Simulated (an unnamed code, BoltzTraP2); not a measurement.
# Strain and the band edges of SrC2

Wanted: volume and shear deformation potentials of SrC2, with elastic constants from the same runs.

Method: DFT PBEsol, scalar-relativistic, plane waves, PAW, in the unnamed code.

### Step 1. Starting point

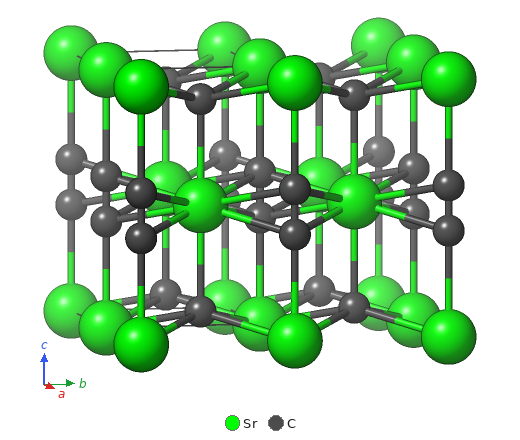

Start, viewed slightly off an axis; strontium green, carbon dark grey. 2×2×1 cells are drawn. This picture shows the conventional cell, with its axes. Some periodic images of atoms are drawn too.

### Step 2. Run at the given cell

The cell keeps its given size, so that the results do not carry the functional's error in volume. The ions relax in it.

Contents of input.yaml:

```yaml
crystal:
  lattice:
    - [-2.05715, 2.05715, 3.383]
    - [2.05715, -2.05715, 3.383]
    - [2.05715, 2.05715, -3.383]
  atoms:
    - { symbol: Sr, position: [0.0, 0.0, 0.0] }
    - { symbol: C, position: [0.412, 0.412, 0.0] }
    - { symbol: C, position: [0.588, 0.588, 0.0] }
kpoints:
  mp_grid: { grid: [10, 10, 10] }
hamiltonian:
  xc: pbesol
scf:
  occupations: { method: gaussian, width: 0.02 }
output:
  forces: true
  stress: true
  eigenvalues: true
  populations: true
relax:
  adjacent_minimum: "off"
  f_tol: 0.001
  max_steps: 60
```

On the command line:

```
$ dft run input.yaml --threads 2 --pin off --max-ram 5120MiB --backend cpu --events-out ev --progress --plain --runs-dir out
```

Numbers of over 12 decimals in the logs are rounded to 6 here.

Log:

```text
[...]
F+E_penalty+E_count = -3985.30119942 eV   max|allowed force component| = 3.072e-5 eV/Å
  atoms:
    - { symbol: Sr, position: [-1.4955986220117487e-19, -1.4955986220115366e-19, 0] }
    - { symbol: C, position: [0.406802, 0.406802, 0] }
    - { symbol: C, position: [0.593198, 0.593198, 0] }
--- Löwdin populations: 3 sites ---
  site symbol       q [e]
     0     Sr      8.3970
     1      C      4.6951
     2      C      4.6951
  spilling = 0.011824 (of n_electrons = 18.000000)
[key lines of the parts left out:]
SCF converged after 6 iterations
Free energy (F): -3985.301199 eV
Fermi energy:    5.392389 eV
P = ⅓ Tr σ = -1.5467 GPa (-15.467 kbar)
```

Run time: 9 s. Hardware: 2 threads of AMD EPYC 7R43, shared host; peak memory 0.44 GiB; 17 s of CPU time.

Relaxation path:

```
step  energy less that of the first step (eV)  largest force component (eV/Å)
   1                                   0.0000                          6.6194
   2                                  -0.2145                          0.6468
   3                                  -0.2172                          0.0771
   4                                  -0.2172                          0.0284
   5                                  -0.2172                          0.0000
   6                                  -0.2172                          0.0000
```

Forces are held to the 16 operations that the run works with; a distortion that breaks them can't arise in this run.

The atoms that moved most (Å):

```
atom     dx     dy      dz  length
  C3  0.000  0.000   0.035   0.035
  C2  0.000  0.000  -0.035   0.035
```

Final coordinates:

```cif
data_structure
_symmetry_space_group_name_H-M 'P 1'
_symmetry_Int_Tables_number 1
_cell_length_a 4.4619
_cell_length_b 4.4619
_cell_length_c 4.4619
_cell_angle_alpha 125.090
_cell_angle_beta 125.090
_cell_angle_gamma 81.389
_cell_volume 57.27
loop_
_atom_site_label
_atom_site_type_symbol
_atom_site_fract_x
_atom_site_fract_y
_atom_site_fract_z
_atom_site_occupancy
Sr1 Sr 0.00000 0.00000 0.00000 1
C2 C 0.40680 0.40680 0.00000 1
C3 C 0.59320 0.59320 0.00000 1
```

Numbers from this step:

```
free energy                         : -3985.3012 eV
pressure                            : -1.547 GPa
energy per atom                     : -1328.4337 eV
volume per atom                     : 19.09 Å³
VBM k                               : 0.4, 0.4, -0.4
CBM k                               : 0, 0, -0.5
gap on the ground-state mesh        : 1.548 eV
direct gap on the ground-state mesh : 2.364 eV
```

The relaxation ends 72 meV an atom lower, with a largest force component of 3.1e-5 eV/Å.

### Step 3. Curvature at the band edges

Central differences along 13 directions give the curvature at each extremum. Two step lengths are used, which the caption names.

Contents of input.yaml:

```yaml
crystal:
  lattice:
    - [-2.05715, 2.05715, 3.383]
    - [2.05715, -2.05715, 3.383]
    - [2.05715, 2.05715, -3.383]
  atoms:
    - { symbol: Sr, position: [0.0, 0.0, 0.0] }
    - { symbol: C, position: [0.4068024985, 0.4068024985, 0.0] }
    - { symbol: C, position: [0.5931975015, 0.5931975015, 0.0] }
kpoints:
  mp_grid: { grid: [10, 10, 10] }
hamiltonian:
  xc: pbesol
scf:
  occupations: { method: gaussian, width: 0.01 }
  n_extra_bands: 9
output:
  eigenvalues: true
  eigenstates:
    kpoints:
      - [0.0, 0.0, -0.5]
      - [-0.002619245, 0.002619245, -0.497380755]
      - [0.002619245, -0.002619245, -0.497380755]
      - [0.004307369, 0.004307369, -0.504307369]
      - [0.0, 0.0, -0.496295829]
      - [-0.003704171, 0.003704171, -0.5]
      - [0.001193684, 0.004897856, -0.501193684]
      - [-0.004897856, -0.001193684, -0.495102144]
      [... 151 more points cut here ...]
checkpoint:
  read: start.run
  write: ck
  compress: false
  write_wavefunctions: false
  write_every: 100000
```

Log:

```text
Warning: checkpoint.read: basis.xc_grid differs: saved 2, current 1 (points along each axis for each point of the dense box; where the key is left out runs that use forces, runs that use the stress, dielectric runs by a finite field, finite-displacement phonons, runs of phonons.displacement_patterns under a GGA or a meta-GGA, phonons by method: dfpt, dielectric runs by the response, runs on support functions, runs on [...]
[...]
--- Band table (eV; the first three rows and the last of 102) ---
  k-point 0: bands = [... 5 lower, 2.2917, 2.4390, 3.7731, 3.7731, 8.0507, 8.0507, 9.1918, 9.8623, ... 5 higher]
  k-point 1: bands = [... 5 lower, 2.2151, 2.3927, 3.6000, 3.7129, 7.7868, 8.4211, 9.5432, 10.2090, ... 5 higher]
  k-point 2: bands = [... 5 lower, 2.0576, 2.2500, 3.4793, 3.5931, 7.2203, 9.4092, 10.4826, 10.7682, ... 5 higher]
  k-point 101: bands = [... 5 lower, 0.9697, 3.3936, 3.3936, 4.5827, 7.9084, 10.4911, 11.5142, 11.5142, ... 5 higher]
[key lines of the parts left out:]
SCF converged after 6 iterations
Free energy (F): -3985.301200 eV
Fermi energy:    5.392399 eV
```

It took 4 s on 2 threads; peak memory 0.39 GiB.

This step gave:

| Property | Result |
| --- | --- |
| gap | 1.545 eV |
| least direct gap at the extrema | 2.364 eV |

Principal masses from central differences at 0.008 and 0.03 1/Å; none where several bands meet, where no mass tensor could be fitted or where the gap at the point is too small for a parabola. Band extrema:

```
      band     point      k1      k2       k3  valleys in the zone  degeneracy  E - E_VBM (eV)  direct gap there (eV)  m1 (m_e)  m2 (m_e)  m3 (m_e)  DOS mass of one valley (m_e)  conductivity mass (m_e)  non-parabolicity (1/eV)
conduction         X       0       0     -0.5                    2           1           1.545                  2.364     0.349     0.366      1.36                         0.558                    0.474                        -
   valence  Γ-M 0.76  0.3812  0.3812  -0.3812                    2           1               0                  3.415      1.32      3.81      3.81                          2.67                     2.33                        -
   valence         P    0.25    0.25     0.25                    2           1         -0.1132                  3.489     0.554      3.67      3.67                          1.96                     1.28                        -
```

The refined gap is 1.545 eV, 3 meV under the value on the ground-state mesh, which misses an extremum.

### Step 4. Strained cell: uniform, +0.5 %

Uniform scaling of the cell gives the volume potentials and the stiffness against it.

The cell differs from the one that the last finished run ended in (a 4.462 → 4.484 Å, b 4.462 → 4.484 Å, c 4.462 → 4.484 Å).

Contents of input.yaml:

```yaml
crystal:
  lattice:
    - [-2.06743575, 2.06743575, 3.399915]
    - [2.06743575, -2.06743575, 3.399915]
    - [2.06743575, 2.06743575, -3.399915]
  atoms:
    - { symbol: Sr, position: [0.0, 0.0, 0.0] }
    - { symbol: C, position: [0.4068024985, 0.4068024985, 0.0] }
    - { symbol: C, position: [0.5931975015, 0.5931975015, 0.0] }
kpoints:
  mp_grid: { grid: [8, 8, 8] }
hamiltonian:
  xc: pbesol
scf:
  occupations: { method: gaussian, width: 0.01 }
  n_extra_bands: 6
output:
  forces: true
  stress: true
  eigenvalues: true
  eigenstates:
    kpoints:
      - [0.5, 0.5, 0.0]
      - [0.0, 0.0, 0.5]
      - [-0.381235508, -0.381235508, 0.381235508]
  write_potential: true
  volumetric_format: npy
relax:
  adjacent_minimum: "off"
  f_tol: 0.002
  max_steps: 30
```

Log:

```text
[...]
Crystal: 3 atoms, lattice volume = 58.129 Å³
Basis set: ecut = 420 eV, 1159 PW (Γ), exchange–correlation on 60×60×60 points (8 copies of the dense FFT grid, shifted against one another)
Bands: 15, of which v1, the nominal top of the filled ones, is band 9 counted from 1 (8 counted from 0)
Symmetry: 16 space group operations
[...]
k-point 58: bands = [... 5 lower, 0.8488, 3.2714, 3.2714, 4.4575, 7.7899, 10.2707, 11.3629, 11.3629, ... 2 higher]
--- Relaxed structure (4 steps of the walk, 4 accepted, 0 SCFs on fresh bases) ---
  F+E_penalty+E_count = -3985.29092726 eV   max|allowed force component| = 7.200e-4 eV/Å
  atoms:
    - { symbol: Sr, position: [0, 0, 0] }
    - { symbol: C, position: [0.407210, 0.407210, 0] }
    - { symbol: C, position: [0.592790, 0.592790, 0] }
[key lines of the parts left out:]
SCF converged after 6 iterations
Free energy (F): -3985.290927 eV
Fermi energy:    5.285266 eV
P = ⅓ Tr σ = -2.2458 GPa (-22.458 kbar)
```

Wall time 5.2 s (2 threads); peak memory 0.4 GiB.

Step by step:

```
step  energy less that of the first step (eV)  largest force component (eV/Å)
   1                                   0.0000                          0.4126
   2                                  -0.0011                          0.0653
   3                                  -0.0011                          0.0007
   4                                  -0.0011                          0.0007
```

Forces are held to the 16 operations that the run works with; a distortion that breaks them can't arise in this run.

From the run's Fermi level; bands 1 to 9 are filled. Levels at the listed points:

```
     k1       k2      k3  band 7 (eV)  band 8 (eV)  band 9 (eV)  band 10 (eV)  band 11 (eV)  band 12 (eV)
    0.5      0.5       0       -2.687       -1.959       -1.595        0.7968         5.264         6.478
      0        0     0.5       -2.687       -1.959       -1.595        0.7968         5.264         6.478
-0.3812  -0.3812  0.3812       -1.984       -1.984       -0.796         2.631         4.974          5.48
```

The pressure is -2.25 GPa.

### Step 5. Strained cell: uniform, -0.5 %

The same strain reversed: the difference of the two runs gives the linear term.

The cell differs from the one that the last finished run ended in (a 4.484 → 4.440 Å, b 4.484 → 4.440 Å, c 4.484 → 4.440 Å).

input.yaml: that of step 4 with these lines changed.

```diff
@@ -2,5 +2,5 @@
   lattice:
-    - [-2.06743575, 2.06743575, 3.399915]
-    - [2.06743575, -2.06743575, 3.399915]
-    - [2.06743575, 2.06743575, -3.399915]
+    - [-2.04686425, 2.04686425, 3.366085]
+    - [2.04686425, -2.04686425, 3.366085]
+    - [2.04686425, 2.04686425, -3.366085]
   atoms:
```

Log:

```text
[...]
Crystal: 3 atoms, lattice volume = 56.411 Å³
Basis set: ecut = 420 eV, 1095 PW (Γ), exchange–correlation on 60×60×60 points (8 copies of the dense FFT grid, shifted against one another)
Bands: 15, of which v1, the nominal top of the filled ones, is band 9 counted from 1 (8 counted from 0)
Symmetry: 16 space group operations
[...]
k-point 58: bands = [... 5 lower, 1.0946, 3.5189, 3.5189, 4.7105, 8.0288, 10.7164, 11.6690, 11.6690, ... 2 higher]
--- Relaxed structure (4 steps of the walk, 4 accepted, 0 SCFs on fresh bases) ---
  F+E_penalty+E_count = -3985.30748043 eV   max|allowed force component| = 6.769e-4 eV/Å
  atoms:
    - { symbol: Sr, position: [0, 0, 0] }
    - { symbol: C, position: [0.406395, 0.406395, 0] }
    - { symbol: C, position: [0.593605, 0.593605, 0] }
[key lines of the parts left out:]
SCF converged after 6 iterations
Free energy (F): -3985.307480 eV
Fermi energy:    5.504582 eV
P = ⅓ Tr σ = -0.7923 GPa (-7.923 kbar)
```

Run time: 4.5 s. Hardware: 2 threads; peak memory 0.4 GiB.

Relaxation path:

```
step  energy less that of the first step (eV)  largest force component (eV/Å)
   1                                   0.0000                          0.4282
   2                                  -0.0011                          0.0619
   3                                  -0.0012                          0.0007
   4                                  -0.0012                          0.0007
```

Forces are held to the 16 operations that the run works with; a distortion that breaks them can't arise in this run.

From the run's Fermi level; bands 1 to 9 are filled. Levels at the listed points:

```
     k1       k2      k3  band 7 (eV)  band 8 (eV)  band 9 (eV)  band 10 (eV)  band 11 (eV)  band 12 (eV)
    0.5      0.5       0       -2.665       -1.917       -1.588        0.7479         5.346         6.665
      0        0     0.5       -2.665       -1.917       -1.588        0.7479         5.346         6.665
-0.3812  -0.3812  0.3812       -1.956       -1.956      -0.7482         2.654         5.197          5.56
```

The pressure is -0.79 GPa.

### Step 6. Strained cell: along x, +0.5 %

A stretch along x gives the potentials and stresses for that axis.

The cell differs from the one that the last finished run ended in (a 4.440 → 4.467 Å, b 4.440 → 4.467 Å, c 4.440 → 4.467 Å, α 125.1 → 124.9°).

input.yaml: that of step 5 with these lines changed.

```diff
@@ -2,5 +2,5 @@
   lattice:
-    - [-2.04686425, 2.04686425, 3.366085]
-    - [2.04686425, -2.04686425, 3.366085]
-    - [2.04686425, 2.04686425, -3.366085]
+    - [-2.06743575, 2.05715, 3.383]
+    - [2.06743575, -2.05715, 3.383]
+    - [2.06743575, 2.05715, -3.383]
   atoms:
```

Log:

```text
[...]
Crystal: 3 atoms, lattice volume = 57.552 Å³
Basis set: ecut = 420 eV, 1159 PW (Γ), exchange–correlation on 60×60×60 points (8 copies of the dense FFT grid, shifted against one another)
Bands: 15, of which v1, the nominal top of the filled ones, is band 9 counted from 1 (8 counted from 0)
Symmetry: 8 space group operations
[...]
k-point 94: bands = [... 5 lower, 0.9344, 3.3410, 3.3604, 4.5325, 7.8683, 10.4149, 11.4666, 11.4864, ... 2 higher]
--- Relaxed structure (2 steps of the walk, 2 accepted, 0 SCFs on fresh bases) ---
  F+E_penalty+E_count = -3985.29761817 eV   max|allowed force component| = 1.225e-3 eV/Å
  atoms:
    - { symbol: Sr, position: [0.0, 0, 0] }
    - { symbol: C, position: [0.406795, 0.406795, 0] }
    - { symbol: C, position: [0.593205, 0.593205, 0] }
[key lines of the parts left out:]
SCF converged after 7 iterations
Free energy (F): -3985.297618 eV
Fermi energy:    5.355120 eV
P = ⅓ Tr σ = -1.7330 GPa (-17.330 kbar)
```

Elapsed: 3.9 s, on 2 threads; peak memory 0.4 GiB; 7.4 s of CPU time.

No atom moved by 0.005 Å in the relaxation.

From the run's Fermi level; bands 1 to 9 are filled. Levels at the listed points:

```
     k1       k2      k3  band 7 (eV)  band 8 (eV)  band 9 (eV)  band 10 (eV)  band 11 (eV)  band 12 (eV)
    0.5      0.5       0       -2.679       -1.941       -1.597        0.7822          5.32         6.534
      0        0     0.5       -2.679       -1.941       -1.597        0.7822          5.32         6.534
-0.3812  -0.3812  0.3812       -1.984       -1.965      -0.7821         2.641         5.045         5.505
```

### Step 7. Strained cell: along x, -0.5 %

The same strain reversed: the difference of the two runs gives the linear term.

The cell differs from the one that the last finished run ended in (a 4.467 → 4.457 Å, b 4.467 → 4.457 Å, c 4.467 → 4.457 Å, α 124.9 → 125.3°, γ 81.5 → 81.2°).

input.yaml: that of step 6 with these lines changed.

```diff
@@ -2,5 +2,5 @@
   lattice:
-    - [-2.06743575, 2.05715, 3.383]
-    - [2.06743575, -2.05715, 3.383]
-    - [2.06743575, 2.05715, -3.383]
+    - [-2.04686425, 2.05715, 3.383]
+    - [2.04686425, -2.05715, 3.383]
+    - [2.04686425, 2.05715, -3.383]
   atoms:
```

Log:

```text
[...]
Crystal: 3 atoms, lattice volume = 56.979 Å³
Basis set: ecut = 420 eV, 1135 PW (Γ), exchange–correlation on 60×60×60 points (8 copies of the dense FFT grid, shifted against one another)
Bands: 15, of which v1, the nominal top of the filled ones, is band 9 counted from 1 (8 counted from 0)
Symmetry: 8 space group operations
[...]
k-point 94: bands = [... 5 lower, 1.0053, 3.4275, 3.4471, 4.6333, 7.9484, 10.5689, 11.5417, 11.5627, ... 2 higher]
--- Relaxed structure (2 steps of the walk, 2 accepted, 0 SCFs on fresh bases) ---
  F+E_penalty+E_count = -3985.30402863 eV   max|allowed force component| = 1.542e-3 eV/Å
  atoms:
    - { symbol: Sr, position: [0, 0, 0] }
    - { symbol: C, position: [0.406810, 0.406810, 0] }
    - { symbol: C, position: [0.593190, 0.593190, 0] }
[key lines of the parts left out:]
SCF converged after 7 iterations
Free energy (F): -3985.304029 eV
Fermi energy:    5.432917 eV
P = ⅓ Tr σ = -1.3554 GPa (-13.554 kbar)
```

Elapsed: 3.9 s, on 2 threads; peak memory 0.43 GiB.

No atom moved by 0.005 Å in the relaxation.

From the run's Fermi level; bands 1 to 9 are filled. Levels at the listed points:

```
     k1       k2      k3  band 7 (eV)  band 8 (eV)  band 9 (eV)  band 10 (eV)  band 11 (eV)  band 12 (eV)
    0.5      0.5       0       -2.673       -1.936       -1.586        0.7631         5.289         6.606
      0        0     0.5       -2.673       -1.936       -1.586        0.7631         5.289         6.606
-0.3812  -0.3812  0.3812       -1.975       -1.956      -0.7627         2.643         5.124         5.503
```

### Step 8. Strained cell: along z, +0.5 %

A stretch along z gives the potentials and stresses for that axis.

The cell differs from the one that the last finished run ended in (a 4.457 → 4.475 Å, b 4.457 → 4.475 Å, c 4.457 → 4.475 Å, β 125.0 → 125.3°).

input.yaml: that of step 7 with these lines changed.

```diff
@@ -2,5 +2,5 @@
   lattice:
-    - [-2.04686425, 2.05715, 3.383]
-    - [2.04686425, -2.05715, 3.383]
-    - [2.04686425, 2.05715, -3.383]
+    - [-2.05715, 2.05715, 3.399915]
+    - [2.05715, -2.05715, 3.399915]
+    - [2.05715, 2.05715, -3.399915]
   atoms:
```

Log:

```text
[...]
Crystal: 3 atoms, lattice volume = 57.552 Å³
Basis set: ecut = 420 eV, 1159 PW (Γ), exchange–correlation on 60×60×60 points (8 copies of the dense FFT grid, shifted against one another)
Bands: 15, of which v1, the nominal top of the filled ones, is band 9 counted from 1 (8 counted from 0)
Symmetry: 16 space group operations
[...]
k-point 58: bands = [... 5 lower, 0.9186, 3.3565, 3.3565, 4.5568, 7.8691, 10.4229, 11.4371, 11.4371, ... 2 higher]
--- Relaxed structure (4 steps of the walk, 4 accepted, 0 SCFs on fresh bases) ---
  F+E_penalty+E_count = -3985.29845933 eV   max|allowed force component| = 7.799e-4 eV/Å
  atoms:
    - { symbol: Sr, position: [0, 0, 0] }
    - { symbol: C, position: [0.407227, 0.407227, 0] }
    - { symbol: C, position: [0.592773, 0.592773, 0] }
[key lines of the parts left out:]
SCF converged after 6 iterations
Free energy (F): -3985.298459 eV
Fermi energy:    5.362061 eV
P = ⅓ Tr σ = -1.8817 GPa (-18.817 kbar)
```

It took 4.6 s on 2 threads; peak memory 0.41 GiB; 8.7 s of CPU time.

From the run's Fermi level; bands 1 to 9 are filled. Levels at the listed points:

```
     k1       k2      k3  band 7 (eV)  band 8 (eV)  band 9 (eV)  band 10 (eV)  band 11 (eV)  band 12 (eV)
    0.5      0.5       0       -2.681       -1.954       -1.584        0.7783         5.234         6.549
      0        0     0.5       -2.681       -1.954       -1.584        0.7783         5.234         6.549
-0.3812  -0.3812  0.3812       -1.975       -1.975      -0.7773         2.632         5.052         5.478
```

The relaxation ends 0.4 meV an atom lower, with a largest force component of 7.8e-4 eV/Å.

(Part 1 of 2 ends here.)

[Launcher and loader lines and one remark on files are left out of these logs.]

[Logs are printed without paths, hosts, clocks, repeated set-up lines and the standing remarks that a program may print on its own settings, such as how far it seeks lower states.]

[Hosts, paths, dates, database ids (printed as entryN), source tags and the programs' standing remarks are cut or masked in the printed files.]
